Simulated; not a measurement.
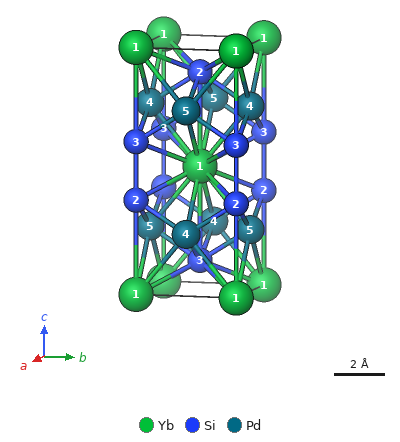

*The starting structure (ball-and-stick view of the cell 2 times as large as that of the calculation, set on its symmetry axes, seen slightly off an axis; atoms are numbered from 1 in the order of the input).*

**Geometry relaxation of YbPd$_{2}$Si$_{2}$ (part 1 of 2)**

- system: YbPd$_{2}$Si$_{2}$ (I4/mmm, 5 atoms in the cell)
- method: DFT PBEsol, scalar-relativistic, plane waves, PAW, no spin polarisation

The structure derives from an entry of the Crystallography Open Database. Figures and captions count atoms from 1; the log counts them from 0 in places.

Input file:
```yaml
crystal:
  lattice:
    - [-2.080108451, 2.080108451, 4.9891192154]
    - [2.080108451, -2.080108451, 4.9891192154]
    - [2.080108451, 2.080108451, -4.9891192154]
  atoms:
    - { symbol: Yb, position: [0.0, 0.0, 0.0] }
    - { symbol: Si, position: [0.3815814428, 0.3815814428, 0.0] }
    - { symbol: Si, position: [0.6184185572, 0.6184185572, 0.0] }
    - { symbol: Pd, position: [0.75, 0.25, 0.5] }
    - { symbol: Pd, position: [0.25, 0.75, 0.5] }
basis:
  ecutwfc: 420
  ecutrho_ratio: 4
kpoints:
  mp_grid: { grid: [14, 14, 14] }
hamiltonian:
  xc: pbesol
scf:
  occupations: { method: gaussian, width: 0.05 }
output:
  forces: true
  stress: true
  eigenvalues: true
relax:
  f_tol: 0.01
  max_steps: 40
  cell: { stress_tol: 0.1, fix: [volume] }
```

Launch command:
```bash
dft run input.yaml --threads 2 --pin off --max-ram 5120MiB --backend cpu --events-out ev --progress --plain --runs-dir out
```

Log:
```
Engine: dft, x86_64-unknown-linux-gnu
Pseudopotentials: kind: paw
Pseudopotential: Yb, paw, valence charge 24, recommended cutoff 420 eV (normal), Yb.paw
Pseudopotential: Si, paw, valence charge 4, recommended cutoff 420 eV (normal), Si.paw
Pseudopotential: Pd, paw, valence charge 18, recommended cutoff 420 eV (normal), Pd.paw
Functional definition: PBEsol
  exchange = pbesol_x
  correlation = pbesol_c
Crystal: 5 atoms, lattice volume = 86.349 Å³
Basis set: ecut = 420 eV, 1669 PW (Γ), exchange–correlation on 80×80×80 points (8 copies of the dense FFT grid, shifted against one another)
Bands: 41, of which v1, the nominal top of the filled ones, is band 34 counted from 1 (33 counted from 0)
Symmetry: 16 space group operations
Space group: I4/mmm (ITA 139), of the structure as read, at distance tolerance 4.4e-5 Å
k-points: 244 of 2744
Non-local potential: Yb, projectors of the file, l = 0: 3, l = 1: 2, l = 2: 2, l = 3: 3
Non-local potential: Si, projectors of the file, l = 0: 2, l = 1: 2, l = 2: 2
Non-local potential: Pd, projectors of the file, l = 0: 2, l = 1: 2, l = 2: 2, l = 3: 1
PAW form: soft (Blöchl's): semilocal exchange-correlation on the pseudo side does not see the compensation charge
PAW frozen core: Yb, regenerated for the run's functional, and the local potential with it (the file was generated under x = pbe(κ = 0.804, μ = 0.2195149727645171), c = pbe(β = 0.06672455060314922))
PAW frozen core: Si, regenerated for the run's functional, and the local potential with it (the file was generated under x = pbe(κ = 0.804, μ = 0.2195149727645171), c = pbe(β = 0.06672455060314922))
PAW frozen core: Pd, regenerated for the run's functional, and the local potential with it (the file was generated under x = pbe(κ = 0.804, μ = 0.2195149727645171), c = pbe(β = 0.06672455060314922))
PAW one-centre angular grid: Yb, 590 points (default); XC on 64 Gauss nodes
PAW one-centre angular grid: Si, 110 points (default); XC on 64 Gauss nodes
PAW one-centre angular grid: Pd, 590 points (default); XC on 64 Gauss nodes
Initial density: superposition of atomic densities (neutral atoms: chi_scale 0, normalization atom), corrected by the library's trained network
Initial wavefunctions: pseudopotential atomic-orbital guess
Functional: x = pbesol(κ = 0.804, μ = 0.12345679012345678), c = pbesol(β = 0.046)
SCF iter   1: F=—  HF=-28737.302915 eV  |F-HF|=—  |Δ(HF+E_count)|=         —  Δρ=1.60e-2  dr2=3.11e-1  ethr=1.77e-3  ⟨swp⟩=6.6  Hψ=43204  notcnv=0  defer=18
preconditioner: auto → Kerker (q_TF=auto, 2.622 Å⁻¹)  [metal: Δε(μ)=0.005 eV  Ē_g=8.777 eV  σ=0.050 eV  W_gap=0.05  n_scr=32 (ndim 8)  ℏωp=28.3 eV  f_vac=0.000  D(μ)=3.86/eV (n_scr^D=32)]
SCF iter   2: F=—  HF=-28737.280938 eV  |F-HF|=—  |Δ(HF+E_count)|=   2.20e-2  Δρ=5.68e-3  dr2=5.33e-2  ethr=4.57e-4  ⟨swp⟩=2.1  Hψ=20048  notcnv=0  defer=257
SCF iter   3: F=—  HF=-28737.275779 eV  |F-HF|=—  |Δ(HF+E_count)|=   5.16e-3  Δρ=1.13e-3  dr2=3.95e-3  ethr=7.84e-5  ⟨swp⟩=1.3  Hψ=10012  notcnv=0  defer=393
SCF iter   4: F=—  HF=-28737.275358 eV  |F-HF|=—  |Δ(HF+E_count)|=   4.21e-4  Δρ=4.67e-4  dr2=2.54e-4  ethr=5.81e-6  ⟨swp⟩=2.0  Hψ=15788  notcnv=0  defer=393
SCF iter   5: F=—  HF=-28737.275254 eV  |F-HF|=—  |Δ(HF+E_count)|=   1.04e-4  Δρ=3.98e-4  dr2=1.45e-4  ethr=3.73e-7  ⟨swp⟩=2.0  Hψ=17790  notcnv=0  defer=393
SCF iter   6: F=—  HF=-28737.275221 eV  |F-HF|=—  |Δ(HF+E_count)|=   3.29e-5  Δρ=1.07e-4  dr2=1.93e-5  ethr=2.13e-7  ⟨swp⟩=2.0  Hψ=17401  notcnv=0  defer=393
SCF iter   7: F=—  HF=-28737.275217 eV  |F-HF|=—  |Δ(HF+E_count)|=   4.50e-6  Δρ=9.29e-5  dr2=6.16e-6  ethr=2.84e-8  ⟨swp⟩=2.0  Hψ=17687  notcnv=0  defer=401
SCF iter   8: F=—  HF=-28737.275215 eV  |F-HF|=—  |Δ(HF+E_count)|=   1.29e-6  Δρ=3.51e-5  dr2=9.38e-7  ethr=9.06e-9  ⟨swp⟩=2.0  Hψ=17397  notcnv=0  defer=401
SCF iter   9: F=—  HF=-28737.275215 eV  |F-HF|=—  |Δ(HF+E_count)|=   1.99e-7  Δρ=1.46e-5  dr2=2.03e-7  ethr=1.38e-9  ⟨swp⟩=2.0  Hψ=17641  notcnv=0  defer=401
SCF iter  10: F=-28737.275215 eV  HF=-28737.275215 eV  |F-HF|=7.58e-9  |Δ(HF+E_count)|=   1.17e-8  Δρ=3.06e-6  dr2=8.94e-9  ethr=1.47e-10  ⟨swp⟩=11.2  Hψ=52502  notcnv=0
SCF 1 converged in 10 iterations: F = -28737.275215 eV  dr2 = 8.94e-9
  greatest PAW one-centre occupation: 0.999 electrons in one spin orbital (limit 2), on the Pd atom at site 4 (counted from 0), in its partial waves of l = 0
relax step   1: F+E_penalty+E_count = -28737.27521508 eV  Δ(F+E_penalty+E_count) = +0.000e0 eV  max|allowed force component| = 9.596e-2 eV/Å  Δτ_max = 0.0000 Å  P = -4.626 GPa  Ω = 86.349 Å³  fix = [volume]  reactions: volume -4.626 GPa  (10 SCF iters, dr2 threshold 1.00e-7 eV, accepted)
Initial density: handed on by an earlier stage of this run
Initial wavefunctions: those handed on with the density
iter 1 solved again at ethr=8.77e-7 eV; its pass at ethr=3.10e-3 eV (dr2=5.96e-4 eV) is discarded
SCF iter   1: F=—  HF=-28737.276026 eV  |F-HF|=—  |Δ(HF+E_count)|=         —  Δρ=7.84e-4  dr2=4.87e-4  ethr=8.77e-7  ⟨swp⟩=2.3  Hψ=46365  notcnv=0
preconditioner: auto → Kerker (q_TF=auto, 2.622 Å⁻¹)  [metal: Δε(μ)=0.005 eV  Ē_g=8.785 eV  σ=0.050 eV  W_gap=0.06  n_scr=32 (ndim 8)  ℏωp=28.3 eV  f_vac=0.000  D(μ)=4.08/eV (n_scr^D=32)]
SCF iter   2: F=—  HF=-28737.275988 eV  |F-HF|=—  |Δ(HF+E_count)|=   3.82e-5  Δρ=3.48e-4  dr2=1.09e-4  ethr=7.16e-7  ⟨swp⟩=1.7  Hψ=10580  notcnv=0
SCF iter   3: F=—  HF=-28737.275967 eV  |F-HF|=—  |Δ(HF+E_count)|=   2.10e-5  Δρ=9.23e-5  dr2=1.14e-5  ethr=1.61e-7  ⟨swp⟩=2.1  Hψ=17015  notcnv=0
SCF iter   4: F=—  HF=-28737.275967 eV  |F-HF|=—  |Δ(HF+E_count)|=   6.01e-7  Δρ=2.72e-5  dr2=1.24e-6  ethr=1.67e-8  ⟨swp⟩=2.2  Hψ=14948  notcnv=0
SCF iter   5: F=—  HF=-28737.275966 eV  |F-HF|=—  |Δ(HF+E_count)|=   2.52e-7  Δρ=1.73e-5  dr2=2.54e-7  ethr=1.82e-9  ⟨swp⟩=2.0  Hψ=18014  notcnv=0
SCF iter   6: F=-28737.275966 eV  HF=-28737.275966 eV  |F-HF|=1.99e-7  |Δ(HF+E_count)|=   8.06e-9  Δρ=5.57e-6  dr2=5.32e-8  ethr=3.74e-10  ⟨swp⟩=6.9  Hψ=51144  notcnv=0
SCF 2 converged in 6 iterations: F = -28737.275966 eV  dr2 = 5.32e-8
relax step   2: F+E_penalty+E_count = -28737.27596623 eV  Δ(F+E_penalty+E_count) = -7.511e-4 eV  max|allowed force component| = 5.030e-2 eV/Å  Δτ_max = 0.0046 Å  P = -4.524 GPa  Ω = 86.349 Å³  energy of the carried Pulay correction = +7.517e-18 eV  fix = [volume]  reactions: volume -4.524 GPa  (6 SCF iters, dr2 threshold 5.00e-7 eV, accepted)
Basis set: ecut = 420 eV, 1661 PW (Γ), exchange–correlation on 80×80×80 points (8 copies of the dense FFT grid, shifted against one another)
iter 1 solved again at ethr=6.08e-7 eV; its pass at ethr=3.10e-3 eV (dr2=4.14e-4 eV) is discarded
SCF iter   1: F=—  HF=-28737.276214 eV  |F-HF|=—  |Δ(HF+E_count)|=         —  Δρ=6.55e-4  dr2=3.75e-4  ethr=6.08e-7  ⟨swp⟩=2.0  Hψ=46481  notcnv=0
preconditioner: auto → Kerker (q_TF=auto, 2.622 Å⁻¹)  [metal: Δε(μ)=0.005 eV  Ē_g=8.787 eV  σ=0.050 eV  W_gap=0.05  n_scr=32 (ndim 8)  ℏωp=28.3 eV  f_vac=0.000  D(μ)=4.05/eV (n_scr^D=32)]
SCF iter   2: F=—  HF=-28737.276191 eV  |F-HF|=—  |Δ(HF+E_count)|=   2.28e-5  Δρ=2.88e-4  dr2=8.95e-5  ethr=5.52e-7  ⟨swp⟩=1.0  Hψ=10018  notcnv=0
SCF iter   3: F=—  HF=-28737.276165 eV  |F-HF|=—  |Δ(HF+E_count)|=   2.60e-5  Δρ=8.14e-5  dr2=9.76e-6  ethr=1.32e-7  ⟨swp⟩=2.0  Hψ=17392  notcnv=0
SCF iter   4: F=—  HF=-28737.276164 eV  |F-HF|=—  |Δ(HF+E_count)|=   5.15e-7  Δρ=2.57e-5  dr2=1.30e-6  ethr=1.43e-8  ⟨swp⟩=2.0  Hψ=12412  notcnv=0
SCF iter   5: F=—  HF=-28737.276164 eV  |F-HF|=—  |Δ(HF+E_count)|=   3.49e-7  Δρ=1.22e-5  dr2=2.10e-7  ethr=1.91e-9  ⟨swp⟩=2.0  Hψ=17969  notcnv=0
SCF iter   6: F=—  HF=-28737.276164 eV  |F-HF|=—  |Δ(HF+E_count)|=   1.40e-7  Δρ=5.63e-6  dr2=4.37e-8  ethr=2.33e-10  ⟨swp⟩=7.4  Hψ=52527  notcnv=0
SCF iter   7: F=-28737.276164 eV  HF=-28737.276164 eV  |F-HF|=3.39e-8  |Δ(HF+E_count)|=   1.47e-9  Δρ=2.72e-6  dr2=9.17e-9  ethr=6.43e-11  ⟨swp⟩=5.1  Hψ=39169  notcnv=0
SCF 3 converged in 7 iterations: F = -28737.276164 eV  dr2 = 9.17e-9
relax step   3: F+E_penalty+E_count = -28737.27616412 eV  Δ(F+E_penalty+E_count) = -1.979e-4 eV  max|allowed force component| = 1.420e-3 eV/Å  Δτ_max = 0.0041 Å  P = -4.438 GPa  Ω = 86.349 Å³  energy of the carried Pulay correction = -1.503e-17 eV  fix = [volume]  reactions: volume -4.438 GPa  (7 SCF iters, dr2 threshold 1.58e-7 eV, accepted)
Initial wavefunctions: pseudopotential atomic-orbital guess (no wavefunctions were taken with the density)
iter 1 solved again at ethr=3.89e-7 eV; its pass at ethr=3.10e-3 eV (dr2=2.65e-4 eV) is discarded
SCF iter   1: F=—  HF=-28737.276171 eV  |F-HF|=—  |Δ(HF+E_count)|=         —  Δρ=5.12e-6  dr2=8.42e-9  ethr=3.89e-7  ⟨swp⟩=3.9  Hψ=73771  notcnv=0
eigensolver tolerance schedule: the retry pair's looser diagonalisation over-reported the residual by 31419.92 of it (diagonalisation noise at an unbounded share of the residual, at the tolerance the schedule requests for it); recorded, not acted on — ethr = c·dr2/N_el stays at c = 1.0e-1
preconditioner: auto → Kerker (q_TF=auto, 2.622 Å⁻¹)  [metal: Δε(μ)=0.006 eV  Ē_g=8.784 eV  σ=0.050 eV  W_gap=0.07  n_scr=32 (ndim 8)  ℏωp=28.3 eV  f_vac=0.000  D(μ)=4.07/eV (n_scr^D=32)]
SCF iter   2: F=—  HF=-28737.276166 eV  |F-HF|=—  |Δ(HF+E_count)|=   5.26e-6  Δρ=2.60e-6  dr2=2.96e-9  ethr=1.24e-11  ⟨swp⟩=4.3  Hψ=33252  notcnv=0
SCF iter   3: F=—  HF=-28737.276166 eV  |F-HF|=—  |Δ(HF+E_count)|=   1.07e-9  Δρ=1.31e-6  dr2=1.78e-9  ethr=4.35e-12  ⟨swp⟩=2.0  Hψ=17365  notcnv=0
SCF iter   4: F=—  HF=-28737.276166 eV  |F-HF|=—  |Δ(HF+E_count)|=  1.16e-10  Δρ=5.15e-7  dr2=4.56e-10  ethr=2.62e-12  ⟨swp⟩=2.0  Hψ=16018  notcnv=0
SCF iter   5: F=—  HF=-28737.276166 eV  |F-HF|=—  |Δ(HF+E_count)|=  3.64e-11  Δρ=4.26e-7  dr2=2.03e-10  ethr=1.00e-12  ⟨swp⟩=2.1  Hψ=16490  notcnv=0
SCF iter   6: F=-28737.276166 eV  HF=-28737.276166 eV  |F-HF|=5.82e-11  |Δ(HF+E_count)|=  1.46e-11  Δρ=1.47e-7  dr2=2.73e-11  ethr=1.00e-12  ⟨swp⟩=5.4  Hψ=41886  notcnv=0
SCF 4 converged in 6 iterations: F = -28737.276166 eV  dr2 = 2.73e-11
relax step   4: F+E_penalty+E_count = -28737.27616596 eV  Δ(F+E_penalty+E_count) = -1.837e-6 eV  max|allowed force component| = 1.387e-3 eV/Å  Δτ_max = 0.0000 Å  P = -4.438 GPa  Ω = 86.349 Å³  fix = [volume]  reactions: volume -4.438 GPa  stress off target by 1.65e-3 GPa on what of the cell is left free  SCF on the basis re-selected at this cell (its energy is not comparable with the rows above)  (6 SCF iters)
```

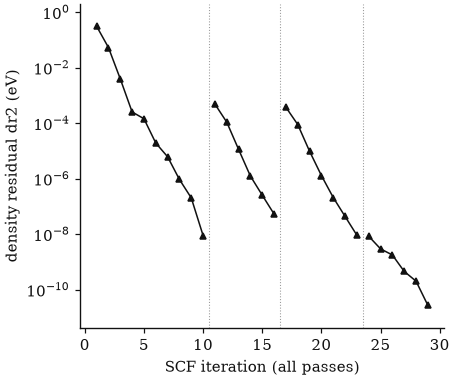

*Convergence of the self-consistent field: density residual dr2 against the SCF iteration. The dotted lines part the SCF passes of the relaxation: geometry steps, rejected trials and re-solves on a re-selected basis.*

The passes take 10, 6, 7 and 6 iterations.

Timing: the PBEsol fixed-volume relaxation behind this (5 atoms in its input) took 89 s of wall time on 2 threads of Intel Xeon Platinum 8488C (Sapphire Rapids), with a peak memory of 0.96 GiB. The host was shared with other jobs. The program was a development build.
